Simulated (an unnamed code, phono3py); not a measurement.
# SrCl2 (Fm-3m): solver, mesh and scattering choices in phono3py, part 4 of 5

Wanted: the sensitivity of κ of SrCl2 to the choices of the transport step.

What experiment has found for this phase:
- thermal conductivity 2.3 W/m/K near room temperature (given in “Predicting the lattice thermal conductivity of solids by solving the Boltzmann transport equation: AFLOW - AAPL an automated, accurate and efficient framework”, 2017, arXiv:1611.05481)

phono3py 4.10.0; DFT r2SCAN, scalar-relativistic, plane waves, PAW; phono3py on the unnamed code's force constants.

So far, κ at 300 K (W/m/K): step 2 (relaxation-time solution) 2.85; step 14 (boundary mean free path 100 micrometre) 2.85; step 15 (q-mesh of the transport sums 11×11×11, solver LBTE) 2.80; step 16 (solver RTA with coherences (SMM19)) 3.10; step 17 (delta function Gaussian, sigma 0.2 THz) 2.77.

### Step 18. Gaussian smearing, third order supercell 2×2×2, supercell 4×4×4 (run 2)

A Gaussian replaces the tetrahedron method for energy conservation; its width must match the mesh.

phono3py.yaml

```yaml
phono3py:
  version: "4.10.0"
  frequency_unit_conversion_factor: 15.633302
  symmetry_tolerance: 1.00000e-05

physical_unit:
  atomic_mass: "AMU"
  length: "angstrom"

space_group:
  type: "Fm-3m"
  number: 225
  Hall_symbol: "-F 4 2 3"

primitive_matrix:
- [  1.000000000000000,  0.000000000000000,  0.000000000000000 ]
- [  0.000000000000000,  1.000000000000000,  0.000000000000000 ]
- [  0.000000000000000,  0.000000000000000,  1.000000000000000 ]

supercell_matrix:
- [   2,   0,   0 ]
- [   0,   2,   0 ]
- [   0,   0,   2 ]

# [primitive_cell block left out]
unit_cell:
  lattice:
  - [     0.000000000000000,     3.497459018300000,     3.497459018300000 ] # a
  - [     3.497459018300000,     0.000000000000000,     3.497459018300000 ] # b
  - [     3.497459018300000,     3.497459018300000,     0.000000000000000 ] # c
  points:
  - symbol: Sr # 1
    coordinates: [  0.000000000000000,  0.000000000000000,  0.000000000000000 ]
    mass: 87.620000
    reduced_to: 1
  - symbol: Cl # 2
    coordinates: [  0.250000000000000,  0.250000000000000,  0.250000000000000 ]
    mass: 35.450000
    reduced_to: 2
  - symbol: Cl # 3
    coordinates: [  0.750000000000000,  0.750000000000000,  0.750000000000000 ]
    mass: 35.450000
    reduced_to: 3

# [supercell block left out]
phonon_supercell_matrix:
- [   4,   0,   0 ]
- [   0,   4,   0 ]
- [   0,   0,   4 ]

# [phonon_primitive_cell block left out]
# [phonon_supercell block left out]
nac:
  born_effective_charge:
  - # 1 (Sr)
    - [  2.459559572623427,  0.000000000000000,  0.000000000000000 ]
    - [  0.000000000000000,  2.459559572623427,  0.000000000000000 ]
    - [  0.000000000000000,  0.000000000000000,  2.459559572623427 ]
  - # 2 (Cl)
    - [ -1.229779786311714,  0.000000000000000,  0.000000000000000 ]
    - [  0.000000000000000, -1.229779786311714,  0.000000000000000 ]
    - [  0.000000000000000,  0.000000000000000, -1.229779786311714 ]
  - # 3 (Cl)
    - [ -1.229779786311714,  0.000000000000000,  0.000000000000000 ]
    - [  0.000000000000000, -1.229779786311714,  0.000000000000000 ]
    - [  0.000000000000000,  0.000000000000000, -1.229779786311714 ]
  dielectric_constant:
    - [  2.759717791830422,  0.000000000000000,  0.000000000000000 ]
    - [  0.000000000000000,  2.759717791830422,  0.000000000000000 ]
    - [  0.000000000000000,  0.000000000000000,  2.759717791830422 ]
  unit_conversion_factor: 14.399645
```

Command:

```sh
$ phono3py phono3py.yaml --mesh 15 15 15 --br --isotope --sigma 1 --ts 100 300 600
```

Output:

```text
[banner, memory and clock lines left out]
Rust backend (phonors) using rayon (4 threads).
Running in phono3py.load mode.
Spglib version 2.8.0
----------------------------- General settings -----------------------------
Run mode: conductivity-RTA
HDF5 data compression filter: gzip
Crystal structure was read from "phono3py.yaml".
Supercell (dim): [2 2 2]
Phonon supercell (dim-fc2): [4 4 4]
Primitive matrix:
  [1. 0. 0.]
  [0. 1. 0.]
  [0. 0. 1.]
Spacegroup: Fm-3m (225)
Use -v option to watch primitive cell, unit cell, and supercell structures.
[...]
5.911   (   2.592    2.151    0.000)    3.368
   6.127   (   0.777   -1.843    0.000)    2.000
=================== End of collection of collisions ===================
----------- Thermal conductivity (W/m-k) for sigma=1.0 -----------
#  T(K)        xx         yy         zz         yz         xz         xy
  100.0       9.248      9.248      9.248     -0.000      0.000      0.000
  300.0       2.922      2.922      2.922     -0.000      0.000      0.000
  600.0       1.458      1.458      1.458     -0.000      0.000      0.000

Thermal conductivity related properties and sigma 1.0
were written into "kappa-m151515-s1.hdf5".
Summary of calculation was written in "phono3py.yaml".
```

Run time: 7.1 s. Hardware: 4 threads of Arm Neoverse V1, shared host; peak memory 0.64 GiB; 23 s of CPU time.

Numbers from this step:

```yaml
kappa_at_300_k: 2.922 W/m/K
kappa_xx_yy_zz_at_300_k: 2.922, 2.922, 2.922 W/m/K
```

W/m/K. Kappa, by row:

```
T (K)     xx     yy     zz  yz  xz  xy
  100  9.248  9.248  9.248   0   0   0
  300  2.922  2.922  2.922   0   0   0
  600  1.458  1.458  1.458   0   0   0
```

With a width of 1 THz κ at 300 K is 2.92 W/(m K), +2.6 % from the tetrahedron value.

For the κ at 300 K, step 17 gave 2.77 W/m/K; this run, with sigma 1 THz, gives 2.92 W/m/K (+6 %).

### Step 19. Two-phonon phase space, third order supercell 2×2×2, supercell 4×4×4

The two-phonon density of states counts the channels open to a mode, without matrix elements.

phono3py.yaml is that of step 18.

Command:

```sh
$ phono3py phono3py.yaml --mesh 17 17 17 --jdos --gp 0 --num-freq-points 80
```

Output:

```text
[banner, memory and clock lines left out]
Rust backend (phonors) using rayon (4 threads).
Running in phono3py.load mode.
Spglib version 2.8.0
----------------------------- General settings -----------------------------
Run mode: jdos
HDF5 data compression filter: gzip
Crystal structure was read from "phono3py.yaml".
Supercell (dim): [2 2 2]
Phonon supercell (dim-fc2): [4 4 4]
Primitive matrix:
  [1. 0. 0.]
  [0. 1. 0.]
  [0. 0. 1.]
Spacegroup: Fm-3m (225)
Use -v option to watch primitive cell, unit cell, and supercell structures.
NAC parameters were read from "phono3py.yaml".
fc3 was read from "fc3.hdf5".
fc2 was read from "fc2.hdf5".
----------------------------- Force constants ------------------------------
Max drift of fc3: -0.00000000 (xzx) -0.00000000 (xzx) -0.00000000 (xxz)
Max drift of fc2: -0.00000000 (zz) -0.00000000 (zz)
--------------------------- Calculation settings ---------------------------
Non-analytical term correction (NAC): True
NAC unit conversion factor:  14.39964
BZ integration: Tetrahedron-method
Cutoff frequency: 0.01
Number of frequency sampling points: 80
Mesh sampling: [ 17 17 17 ]
Generating grid system ... [ 17 17 17 ]
  PRB 50, 13035(R) (1994), PRB 55, 10355 (1997)
  G-cutoff distance: 0.94, Number of G-points: 307, Lambda: 0.16
--------------------------------- Joint DOS ---------------------------------
Running harmonic phonon calculations...
======================= Grid point 0 (1/1) =======================
q-point: ( 0.00  0.00  0.00)
Number of triplets: 165
Frequency
  -0.000
  -0.000
   0.000
   4.180
   4.180
   4.180
   5.490
   5.490
   5.490
Tetrahedron method is used.
Calculations at 80 frequency points are divided into 8 batches.
1/8: [ 1  2  3  4  5  6  7  8  9 10]
2/8: [11 12 13 14 15 16 17 18 19 20]
3/8: [21 22 23 24 25 26 27 28 29 30]
4/8: [31 32 33 34 35 36 37 38 39 40]
5/8: [41 42 43 44 45 46 47 48 49 50]
6/8: [51 52 53 54 55 56 57 58 59 60]
7/8: [61 62 63 64 65 66 67 68 69 70]
8/8: [71 72 73 74 75 76 77 78 79 80]
JDOS is written into "jdos-m171717-g0.dat".
```

It took 1.4 s on 4 threads; peak memory 0.64 GiB; 1.9 s of CPU time.

The joint density of states at Gamma has structure finer than the step of the table below, so its rows give means over 1 THz, whole bins alone (the curve runs from 0 to 13.7 THz). Peaks (THz: height): absorption class 0.3: 25.8, 1.2: 26.5; decay class 8.0: 15.4, 9.5: 20.1.

Joint density of states at Gamma against frequency; means over each step:

```csv
frequency (THz),absorption class (1/THz),decay class (1/THz)
1,23.3,0.0728
2,18.1,0.287
3,12.8,0.711
4,6.22,1.90
5,1.08,5.24
6,0.194,10.7
7,0.00263,12.2
8,0,14.8
9,0,13.9
10,0,10.8
11,0,6.33
12,0,3.24
13,0,0.310
```

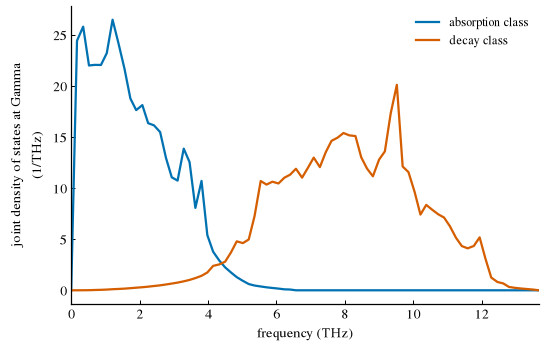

Joint density of states at Gamma, plotted against frequency.

### Step 20. Without the dipole term, third order supercell 2×2×2, supercell 4×4×4

Dropping the dipole term tests how much its part of the interpolation matters for κ.

phono3py.yaml is that of step 19.

Command:

```sh
$ phono3py phono3py.yaml --mesh 15 15 15 --br --isotope --nonac --ts 100 300 600
```

Output:

```text
Rust backend (phonors) using rayon (4 threads).
Running in phono3py.load mode.
Spglib version 2.8.0
----------------------------- General settings -----------------------------
Run mode: conductivity-RTA
HDF5 data compression filter: gzip
Crystal structure was read from "phono3py.yaml".
Supercell (dim): [2 2 2]
Phonon supercell (dim-fc2): [4 4 4]
Primitive matrix:
  [1. 0. 0.]
  [0. 1. 0.]
  [0. 0. 1.]
Spacegroup: Fm-3m (225)
Use -v option to watch primitive cell, unit cell, and supercell structures.
fc3 was read from "fc3.hdf5".
fc2 was read from "fc2.hdf5".
----------------------------- Force constants ------------------------------
Max drift of fc3: -0.00000000 (xzx) -0.00000000 (xzx) -0.00000000 (xxz)
Max drift of fc2: -0.00000000 (zz) -0.00000000 (zz)
--------------------------- Calculation settings ---------------------------
BZ integration: Tetrahedron-method
Temperature:  100.0  300.0  600.0
Cutoff frequency: 0.01
Mesh sampling: [ 15 15 15 ]
Generating grid system ... [ 15 15 15 ]
fc3-r2q-transformation over three atoms: True
--------------------------- Phonon calculations ----------------------------
Running harmonic phonon calculations...
-------------------- Lattice thermal conductivity (RTA) --------------------
Running heat capacity calculations...
Running velocity calculations...
Running isotope scattering calculations with tetrahedron method...
======================= Grid point 0 (1/120) =======================
q-point: ( 0.00  0.00  0.00)
Boundary mean free path (millimeter): 1000.000
Mass variance parameters: 6.10e-05 5.83e-04 5.83e-04
Number of triplets: 120
Frequency     group velocity (x, y, z)     |gv|
  -0.000   (   0.000    0.000    0.000)    0.000
   0.000   (   0.000    0.000    0.000)    0.000
   0.000   (   0.000    0.000    0.000)    0.000
   4.180   (   0.000    0.000    0.000)    0.000
   4.180   (   0.000    0.000    0.000)    0.000
   4.180   (   0.000    0.000    0.000)    0.000
   5.490   (   0.000    0.000    0.000)    0.000
   5.490   (   0.000    0.000    0.000)    0.000
   5.490   (   0.000    0.000    0.000)    0.000
======================= Grid point 1 (2/120) =======================
q-point: ( 0.07  0.00  0.00)
Boundary mean free path (millimeter): 1000.000
Mass variance parameters: 6.10e-05 5.83e-04 5.83e-04
Number of triplets: 344
Frequency     group velocity (x, y, z)     |gv|
   0.419   ( -14.534   14.534   14.534)   25.174
   0.419   ( -14.534   14.534   14.534)   25.174
   0.688   ( -23.780   23.780   23.780)   41.188
   4.195   (  -0.982    0.982    0.982)    1.700
   4.195   (  -0.982    0.982    0.982)    1.700
   4.517   ( -21.322   21.322   21.322)   36.931
   5.474   (   1.126   -1.126   -1.126)    1.950
[...]
[117 grid points left out]
======================= Grid point 802 (120/120) =======================
q-point: (-0.27  0.47  0.20)
Boundary mean free path (millimeter): 1000.000
Mass variance parameters: 6.10e-05 5.83e-04 5.83e-04
Number of triplets: 904
Frequency     group velocity (x, y, z)     |gv|
[...]
2.556   (   1.356    8.131   -0.000)    8.244
   2.739   ( -12.164   -8.435   -0.000)   14.803
   3.413   (  -0.875   19.002   -0.000)   19.022
   3.588   (   0.838  -18.439    0.000)   18.458
   4.563   (   0.718   27.035   -0.000)   27.045
   4.822   (  -1.525  -25.006    0.000)   25.053
   5.912   (   2.858    1.534    0.000)    3.244
   6.122   (   1.286   -1.241    0.000)    1.787
=================== End of collection of collisions ===================
----------- Thermal conductivity (W/m-k) with tetrahedron method -----------
#  T(K)        xx         yy         zz         yz         xz         xy
  100.0       8.549      8.549      8.549     -0.000      0.000      0.000
  300.0       2.802      2.802      2.802     -0.000      0.000      0.000
  600.0       1.407      1.407      1.407     -0.000      0.000      0.000

Thermal conductivity related properties were written into
"kappa-m151515.hdf5".
Summary of calculation was written in "phono3py.yaml".
```

The job ended after 11 s (4 threads; peak memory 0.64 GiB; 38 s of CPU time).

This step gave:

```
κ at 300 K            : 2.802 W/m/K
κ xx, yy, zz at 300 K : 2.802, 2.802, 2.802 W/m/K
```

W/m/K. Kappa, by row:

| T (K) | xx | yy | zz | yz | xz | xy |
| --- | --- | --- | --- | --- | --- | --- |
| 100 | 8.549 | 8.549 | 8.549 | 0 | 0 | 0 |
| 300 | 2.802 | 2.802 | 2.802 | 0 | 0 | 0 |
| 600 | 1.407 | 1.407 | 1.407 | 0 | 0 | 0 |

κ at 300 K goes from 2.85 to 2.80 W/(m K). Only the interpolation between the solved wavevectors changes, and the fewer these are, the more it matters.

### Step 21. A changed mass, third order supercell 2×2×2, supercell 4×4×4

Changing one mass at fixed force constants separates the effect of mass from that of bonding.

phono3py.yaml is that of step 20.

Command:

```sh
$ phono3py phono3py.yaml --mesh 15 15 15 --br --mass 87.620 17.725 17.725 --ts 100 300 600
```

Output:

```text
[banner, memory and clock lines left out]
Rust backend (phonors) using rayon (4 threads).
Running in phono3py.load mode.
Spglib version 2.8.0
----------------------------- General settings -----------------------------
Run mode: conductivity-RTA
HDF5 data compression filter: gzip
Crystal structure was read from "phono3py.yaml".
Supercell (dim): [2 2 2]
Phonon supercell (dim-fc2): [4 4 4]
Primitive matrix:
  [1. 0. 0.]
  [0. 1. 0.]
  [0. 0. 1.]
Spacegroup: Fm-3m (225)
Use -v option to watch primitive cell, unit cell, and supercell structures.
NAC parameters were read from "phono3py.yaml".
fc3 was read from "fc3.hdf5".
fc2 was read from "fc2.hdf5".
----------------------------- Force constants ------------------------------
Max drift of fc3: -0.00000000 (xzx) -0.00000000 (xzx) -0.00000000 (xxz)
Max drift of fc2: -0.00000000 (zz) -0.00000000 (zz)
--------------------------- Calculation settings ---------------------------
Non-analytical term correction (NAC): True
NAC unit conversion factor:  14.39964
BZ integration: Tetrahedron-method
Temperature:  100.0  300.0  600.0
Cutoff frequency: 0.01
Mesh sampling: [ 15 15 15 ]
Generating grid system ... [ 15 15 15 ]
fc3-r2q-transformation over three atoms: True
--------------------------- Phonon calculations ----------------------------
  PRB 50, 13035(R) (1994), PRB 55, 10355 (1997)
  G-cutoff distance: 0.94, Number of G-points: 307, Lambda: 0.16
Running harmonic phonon calculations...
-------------------- Lattice thermal conductivity (RTA) --------------------
Running heat capacity calculations...
Running velocity calculations...
======================= Grid point 0 (1/120) =======================
q-point: ( 0.00  0.00  0.00)
Boundary mean free path (millimeter): 1000.000
Number of triplets: 120
Frequency     group velocity (x, y, z)     |gv|
  -0.000   (   0.000    0.000    0.000)    0.000
  -0.000   (   0.000    0.000    0.000)    0.000
  -0.000   (   0.000    0.000    0.000)    0.000
   5.209   (   0.000    0.000    0.000)    0.000
   5.209   (   0.000    0.000    0.000)    0.000
   5.209   (   0.000    0.000    0.000)    0.000
   7.764   (   0.000    0.000    0.000)    0.000
   7.764   (   0.000    0.000    0.000)    0.000
   7.764   (   0.000    0.000    0.000)    0.000
======================= Grid point 1 (2/120) =======================
q-point: ( 0.07  0.00  0.00)
Boundary mean free path (millimeter): 1000.000
Number of triplets: 344
Frequency     group velocity (x, y, z)     |gv|
   0.481   ( -16.538   16.538   16.538)   28.645
   0.481   ( -16.538   16.538   16.538)   28.645
   0.766   ( -26.502   26.502   26.502)   45.902
   5.236   (  -1.880    1.880    1.880)    3.256
   5.236   (  -1.880    1.880    1.880)    3.256
   7.738   (   1.791   -1.791   -1.791)    3.103
   7.741   (   1.587   -1.587   -1.587)    2.749
[...]
[117 grid points left out]
======================= Grid point 802 (120/120) =======================
q-point: (-0.27  0.47  0.20)
Boundary mean free path (millimeter): 1000.000
Number of triplets: 904
Frequency     group velocity (x, y, z)     |gv|
[...]
3.443   (  -1.898   21.488   -0.000)   21.572
   3.501   (  14.375   -7.057    0.000)   16.014
   3.768   ( -14.480   -4.032   -0.000)   15.031
   3.868   ( -16.101   -9.967   -0.000)   18.937
   6.378   (   0.902   39.117   -0.000)   39.128
   6.749   (  -2.345  -35.441    0.000)   35.519
   8.270   (   3.319    2.867    0.000)    4.385
   8.660   (   1.909   -2.494    0.000)    3.140
=================== End of collection of collisions ===================
----------- Thermal conductivity (W/m-k) with tetrahedron method -----------
#  T(K)        xx         yy         zz         yz         xz         xy
  100.0       9.785      9.785      9.785     -0.000      0.000      0.000
  300.0       2.972      2.972      2.972     -0.000      0.000      0.000
  600.0       1.481      1.481      1.481     -0.000      0.000      0.000

Thermal conductivity related properties were written into
"kappa-m151515.hdf5".
Summary of calculation was written in "phono3py.yaml".
```

Wall time 9.1 s (4 threads); peak memory 0.64 GiB.

This step gave:

| Property | Result |
| --- | --- |
| κ at 300 K | 2.972 W/m/K |
| κ xx, yy, zz at 300 K | 2.972, 2.972, 2.972 W/m/K |

W/m/K. Kappa, by row:

```csv
T (K),xx,yy,zz,yz,xz,xy
100,9.785,9.785,9.785,0,0,0
300,2.972,2.972,2.972,0,0,0
600,1.481,1.481,1.481,0,0,0
```

Without isotope scattering in either run, κ at 300 K goes from 2.88 to 2.97 W/(m K).

(Continued in part 5 of 5.)

[Logs are printed without paths, hosts, clocks, repeated set-up lines and the standing remarks that a program may print on its own settings, such as how far it seeks lower states.]

[Hosts, paths, dates, database ids (printed as entryN), source tags and the programs' standing remarks are cut or masked in the printed files.]

[A step with changed settings may run another functional than the one named; its input shows which.]

[Pressures of single members of a volume series are the stress at the run's cutoff; with an incomplete basis they can lie off −dE/dV of the same runs, and they are not shown converged.]
